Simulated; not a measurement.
# CH₃AlBClO: one molecule under many settings, part 2 of 2

Gaussian basis; the settings change from run to run. The steps go on from the part before.

### 7 BHLYP/def2-SVP

Set apart from the defaults: D3(BJ) with three-body dispersion, the search for lower states set to off.

File in.yaml:

```yaml
crystal:
  periodic: [false, false, false]
  atoms:
    - {symbol: Al, position_ang: [-0.250247, 1.525539, -0.234202]}
    - {symbol: C, position_ang: [0.284988, -0.266120, 0.342089]}
    - {symbol: Cl, position_ang: [1.108481, -0.357741, 1.917941]}
    - {symbol: B, position_ang: [-0.176394, -1.613472, -0.189556]}
    - {symbol: O, position_ang: [0.954279, -1.137531, -0.692451]}
    - {symbol: H, position_ang: [-0.336292, 2.688230, 0.830349]}
    - {symbol: H, position_ang: [-0.643301, 1.685573, -1.758800]}
    - {symbol: H, position_ang: [-0.849415, -2.581478, -0.271370]}
basis:
  gaussian: {orbitals: def2-SVP}
hamiltonian: {xc: {name: BHLYP}, dispersion: d3bjatm}
scf: {lower_state_search: off}
```

Started as:

```bash
$ dft run in.yaml --threads 2 --pin off --events-out ev --progress --plain --max-ram 4352MiB
```

The program printed:

```text
Functional definition: BHLYP
  name "BHLYP"
  cite "Becke, J. Chem. Phys. 98, 1372 (1993) doi:10.1063/1.464304"
  cite "Becke, Phys. Rev. A 38, 3098 (1988) doi:10.1103/PhysRevA.38.3098"
  cite "Lee, Yang & Parr, Phys. Rev. B 37, 785 (1988) doi:10.1103/PhysRevB.37.785"
  parameter a = 0.5
  exchange = (1 - a)*b88_x + a*exact_x
  correlation = lyp_c
these checks for a lower state are left out or cut short: stability, starts, cluster_reference, orbital_swaps, neighbouring_geometries, increment
888 factors; integrals over basis functions are off by at most 1.1e-3 eV
mean field evaluation 1: about -22913.7376 eV, gradient 3.5e1 eV
mean field evaluation 2: about -22912.0166 eV, gradient 4.8e1 eV
mean field evaluation 4: about -22916.3151 eV, gradient 2.3e0 eV
mean field evaluation 8: about -22916.6959 eV, gradient 3.6e-1 eV
mean field evaluation 16: about -22916.6961 eV, gradient 1.1e-4 eV
mean field -22916.69607047 eV, -842.1730470953 hartree, gradient 4.5e-6 eV, S^2 0.000000; 0 other end points of the search recorded, 0 dependent functions left out
reference -22916.69624922 eV, -842.1730536642 hartree; 26, 26 occupied and 67, 67 virtual orbitals, 888 factors
Total energy: -22916.96848321 eV, -842.1830580790 hartree
Checks for a lower state left out: stability, starts, cluster_reference, orbital_swaps, neighbouring_geometries, increment
```

It took 1.1 s on 2 threads of Arm Neoverse V1, shared host.

### 8 B2PLYP/def2-TZVPD

Set apart from the defaults: finite nuclei, relativity set to scalar.

Edit in.yaml of step 7 so:

```diff
@@ -12,4 +12,4 @@
 basis:
-  gaussian: {orbitals: def2-SVP}
-hamiltonian: {xc: {name: BHLYP}, dispersion: d3bjatm}
-scf: {lower_state_search: off}
+  gaussian: {orbitals: def2-TZVPD, nuclear_model: gaussian}
+hamiltonian: {xc: {name: B2PLYP}, pseudopotentials: {relativity: scalar}}
+output: {forces: true}
```

Launched as before.

The program printed:

```text
Functional definition: B2PLYP
  name "B2PLYP"
  cite "Grimme, J. Chem. Phys. 124, 034108 (2006) doi:10.1063/1.2148954"
  cite "Becke, Phys. Rev. A 38, 3098 (1988) doi:10.1103/PhysRevA.38.3098"
  cite "Lee, Yang & Parr, Phys. Rev. B 37, 785 (1988) doi:10.1103/PhysRevB.37.785"
  parameter a = 0.53
  parameter c = 0.27
  exchange = (1 - a)*b88_x + a*exact_x
  correlation = (1 - c)*lyp_c + c*(mp2_os + mp2_ss)
1480 factors; integrals over basis functions are off by at most 8.2e-4 eV
mean field evaluation 1: about -22956.4174 eV, gradient 4.2e1 eV
mean field evaluation 2: about -22956.5251 eV, gradient 4.2e1 eV
mean field evaluation 4: about -22960.0253 eV, gradient 6.4e0 eV
mean field evaluation 8: about -22960.1139 eV, gradient 8.1e-1 eV
mean field evaluation 16: about -22960.1155 eV, gradient 3.3e-4 eV
mean field -22960.11545098 eV, -843.7686798983 hartree, gradient 3.3e-6 eV, S^2 0.000000; 0 other end points of the search recorded, 0 dependent functions left out
13 core orbitals not correlated: weight in the atoms' cores, before any rotation towards them, 1.000 or more for the frozen orbitals, at most 0.000 for the correlated occupied ones
reference -22960.11565223 eV, -843.7686872943 hartree; 13, 13 occupied and 204, 204 virtual orbitals, 1480 factors
second order -25.13157592 eV of doubles, -0.00000000 eV of singles
the calculation of the forces begins
Total energy: -22966.90117773 eV, -844.0180507570 hartree
Relativity: scalar
Atom 0 at    -0.250247     1.525539    -0.234202 Å, force    -0.041464     0.152323    -0.059632 eV/Å
Atom 1 at     0.284988    -0.266120     0.342089 Å, force    -0.351839     0.309439     0.143567 eV/Å
Atom 2 at     1.108481    -0.357741     1.917941 Å, force     0.151645    -0.016268     0.264910 eV/Å
Atom 3 at    -0.176394    -1.613472    -0.189556 Å, force    -0.330325    -0.268799     0.062604 eV/Å
Atom 4 at     0.954279    -1.137531    -0.692451 Å, force     0.464288    -0.184296    -0.451102 eV/Å
Atom 5 at    -0.336292     2.688230     0.830349 Å, force     0.004441    -0.087823    -0.087837 eV/Å
Atom 6 at    -0.643301     1.685573    -1.758800 Å, force     0.029024    -0.009034     0.119336 eV/Å
Atom 7 at    -0.849415    -2.581478    -0.271370 Å, force     0.074228     0.104459     0.008153 eV/Å
Dipole moment:    -0.328309     0.037001    -0.145930 e Å
```

Wall time 28 s (2 threads of Arm Neoverse V1, shared host); peak memory 0.79 GiB.

Largest force 0.673 eV/Å, dipole 1.73 D.

### 9 wB97M-V/def2-mTZVPP

Set apart from the defaults: charge -1, multiplicity 2.

Edit in.yaml of step 8 so:

```diff
@@ -12,4 +12,6 @@
 basis:
-  gaussian: {orbitals: def2-TZVPD, nuclear_model: gaussian}
-hamiltonian: {xc: {name: B2PLYP}, pseudopotentials: {relativity: scalar}}
+  gaussian: {orbitals: def2-mTZVPP}
+total_charge: -1
+magnetization: {spin_polarized: true, initial_magnetization: 1}
+hamiltonian: {xc: {name: wB97M-V}}
 output: {forces: true}
```

The command is unchanged.

The program printed:

```text
Functional definition: wB97M-V
  name "wB97M-V"
  cite "Mardirossian & Head-Gordon, J. Chem. Phys. 144, 214110 (2016) doi:10.1063/1.4952647"
  cite "Becke, J. Chem. Phys. 107, 8554 (1997) doi:10.1063/1.475007"
  cite "Vydrov & Van Voorhis, J. Chem. Phys. 133, 244103 (2010) doi:10.1063/1.3521275"
  # Of w^i u^j: cxij and so on, Table III.
  parameter omega = 0.3/bohr
  parameter cx = 0.15
  parameter cx01 = 1.007
  parameter cx10 = 0.259
  parameter css00 = 0.443
  parameter css04 = -1.437
  parameter css10 = -4.535
  parameter css20 = -3.390
  parameter css43 = 4.278
  parameter cos00 = 1.000
  parameter cos10 = 1.358
  parameter cos20 = 2.924
  parameter cos21 = -8.812
  parameter cos60 = -1.390
  parameter cos61 = 9.142
  parameter b = 6.0
  parameter c = 0.01
  gx(w, u) = 1 - cx + cx01*u + cx10*w
  gss(w, u) = css00 + css04*u^4 + css10*w + css20*w^2 + css43*w^4*u^3
  gos(w, u) = cos00 + cos10*w + (cos20 + cos21*u)*w^2 + (cos60 + cos61*u)*w^6
  exchange = spin_sum(e_x_unif_sr(omega)*gx(b97_w, b97_u_x)) + cx*exact_x_sr(omega) + exact_x_lr(omega)
  correlation = spin_sum(e_c_pw_mod_same_spin*gss(b97_w, b97_u_same))
      + integral(e_c_pw_mod_opposite_spin*gos(b97_w_opposite, b97_u_opposite)) + vv10(b, c)
1142 factors; integrals over basis functions are off by at most 1.4e-3 eV
285 factors; integrals over basis functions are off by at most 9.6e-6 eV
mean field evaluation 1: about -22925.6734 eV, gradient 1.6e1 eV
mean field evaluation 2: about -22926.1585 eV, gradient 1.8e1 eV
mean field evaluation 4: about -22927.2055 eV, gradient 1.2e0 eV
mean field evaluation 8: about -22927.2314 eV, gradient 1.0e-1 eV
mean field evaluation 16: about -22927.2321 eV, gradient 2.9e-3 eV
mean field -22927.23214142 eV, -842.5602405609 hartree, gradient 4.1e-5 eV, S^2 0.752632; 2 other end points of the search recorded, 0 dependent functions left out
the calculation of the forces begins
reference -22927.23219724 eV, -842.5602426126 hartree; 27, 26 occupied and 99, 100 virtual orbitals, 1142 factors
Total energy: -22927.23219724 eV, -842.5602426126 hartree
Atom 0 at    -0.250247     1.525539    -0.234202 Å, force    -0.160516     0.438270    -0.241654 eV/Å
Atom 1 at     0.284988    -0.266120     0.342089 Å, force    -0.891988    -0.398061    -0.327998 eV/Å
Atom 2 at     1.108481    -0.357741     1.917941 Å, force     0.567782    -0.124723     0.873438 eV/Å
Atom 3 at    -0.176394    -1.613472    -0.189556 Å, force    -0.270436     0.414772     0.542720 eV/Å
Atom 4 at     0.954279    -1.137531    -0.692451 Å, force     0.828968    -0.347683    -0.693130 eV/Å
Atom 5 at    -0.336292     2.688230     0.830349 Å, force    -0.015913     0.085667     0.132087 eV/Å
Atom 6 at    -0.643301     1.685573    -1.758800 Å, force    -0.031022    -0.028107    -0.139534 eV/Å
Atom 7 at    -0.849415    -2.581478    -0.271370 Å, force    -0.026874    -0.040134    -0.145929 eV/Å
Dipole moment:     0.234442    -0.973202     0.408813 e Å
```

Run time: 24 s. Hardware: 2 threads of Arm Neoverse V1, shared host; peak memory 0.57 GiB.

Largest force 1.135 eV/Å, ⟨S²⟩ 0.753.

### 10 RPBE/def2-SVP

Set apart from the defaults: atoms shaken by 0.15 Å.

File in.yaml:

```yaml
crystal:
  periodic: [false, false, false]
  atoms:
    - {symbol: Al, position_ang: [-0.418977, 1.517167, -0.224780]}
    - {symbol: C, position_ang: [0.225346, -0.019701, 0.363156]}
    - {symbol: Cl, position_ang: [1.074280, -0.412943, 1.846885]}
    - {symbol: B, position_ang: [-0.143495, -1.803958, -0.217170]}
    - {symbol: O, position_ang: [1.201289, -1.411295, -0.848460]}
    - {symbol: H, position_ang: [-0.525773, 2.449314, 0.659292]}
    - {symbol: H, position_ang: [-0.300930, 1.682391, -1.915486]}
    - {symbol: H, position_ang: [-1.092641, -2.641726, -0.254444]}
basis:
  gaussian: {orbitals: def2-SVP}
hamiltonian: {xc: {name: RPBE}}
output: {forces: true}
```

The command is unchanged.

The program printed:

```text
Functional definition: RPBE
  name "RPBE"
  cite "Hammer, Hansen & Nørskov, Phys. Rev. B 59, 7413 (1999) doi:10.1103/PhysRevB.59.7413"
  cite "Perdew, Burke & Ernzerhof, Phys. Rev. Lett. 77, 3865 (1996) doi:10.1103/PhysRevLett.77.3865"
  parameter kappa = 0.804
  parameter beta = 0.06672455060314922
  exchange = rpbe_x(kappa = kappa, mu = beta*pi^2/3)
  correlation = pbe_c(beta = beta)
1017 factors; their error is unknown
mean field evaluation 1: about -22901.0321 eV, gradient 7.1e1 eV
mean field evaluation 2: about -22749.3120 eV, gradient 2.0e2 eV
mean field evaluation 4: about -22905.4647 eV, gradient 5.9e1 eV
mean field evaluation 8: about -22913.2653 eV, gradient 4.7e0 eV
mean field evaluation 16: about -22913.2724 eV, gradient 2.6e-3 eV
mean field -22913.27238465 eV, -842.0472289620 hartree, gradient 1.1e-5 eV, S^2 0.000000; 0 other end points of the search recorded, 0 dependent functions left out
the calculation of the forces begins
reference -22913.27242466 eV, -842.0472304323 hartree; 26, 26 occupied and 67, 67 virtual orbitals, 1017 factors
Total energy: -22913.27242466 eV, -842.0472304323 hartree
Atom 0 at    -0.418977     1.517167    -0.224780 Å, force     0.357264    -1.673930    -7.856816 eV/Å
Atom 1 at     0.225346    -0.019701     0.363156 Å, force     1.627200    -8.103323     0.556542 eV/Å
Atom 2 at     1.074280    -0.412943     1.846885 Å, force    -0.089307     0.516562     0.365182 eV/Å
Atom 3 at    -0.143495    -1.803958    -0.217170 Å, force     4.646426     4.011813    -2.306854 eV/Å
Atom 4 at     1.201289    -1.411295    -0.848460 Å, force    -6.073276    -0.808297     2.871746 eV/Å
Atom 5 at    -0.525773     2.449314     0.659292 Å, force    -1.116237     5.459816     5.133877 eV/Å
Atom 6 at    -0.300930     1.682391    -1.915486 Å, force    -0.453785    -0.040462     1.013327 eV/Å
Atom 7 at    -1.092641    -2.641726    -0.254444 Å, force     1.101715     0.637821     0.222996 eV/Å
Dipole moment:    -0.511958     0.046195     0.275828 e Å
```

Run time: 1.7 s. Hardware: 2 threads of Arm Neoverse V1, shared host.

Largest force 8.284 eV/Å, dipole 2.80 D.

### 11 The runs in one table

```csv
level,charge,multiplicity,geometry,functions,energy (eV),time
B3LYP5/6-31++G**,0,1,relaxed,121,-22922.819,2.8 s
PBE0-DH/cc-pVDZ,0,1,relaxed,93,-22914.556,3 s
BHLYP/aug-cc-pVTZ,0,1,relaxed,307,-22927.919,71 s
wB97/pcseg-2,0,1,relaxed,200,-22929.146,48 s
B97/def2-SVPD,0,1,shaken,138,-22915.535,14 s
BHLYP/def2-SVP,0,1,relaxed,93,-22916.968,1.1 s
B2PLYP/def2-TZVPD,0,1,relaxed,230,-22966.901,28 s
wB97M-V/def2-mTZVPP,-1,2,relaxed,126,-22927.232,24 s
RPBE/def2-SVP,0,1,shaken,93,-22913.272,1.7 s
```

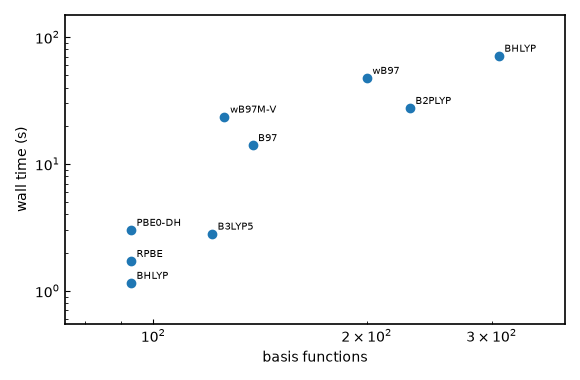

Wall time against the number of basis functions (shared host).

### 12 Outcome

What follows sums up all 2 parts.

```
                                         quantity                    value
                                             runs                        9
                                         quickest    BHLYP/def2-SVP, 1.1 s
                                          slowest  BHLYP/aug-cc-pVTZ, 71 s
spread of total energies, same state and geometry                  52.3 eV
                  dipole, same state and geometry           1.73 to 1.92 D
```

**Reading.** Run time spans a factor of 62, from BHLYP/def2-SVP to BHLYP/aug-cc-pVTZ. The jobs differ in tasks and options as well as level. Total energies at one charge and spin differ by 52 eV between levels, so only differences within one level mean anything. Some of these runs are scalar-relativistic and others not, which shifts the totals of all-electron atoms past neon by eV; core potentials, where a basis has them, take the core out of the total altogether. At the PBE0-D4/def2-TZVP geometry and in the same state, runs without warnings or point charges leave forces up to 0.67 eV/Å (B2PLYP/def2-TZVPD), against 8.3 eV/Å where the atoms were moved. At that geometry and state the dipole changes by 11 % between the lowest and highest value.
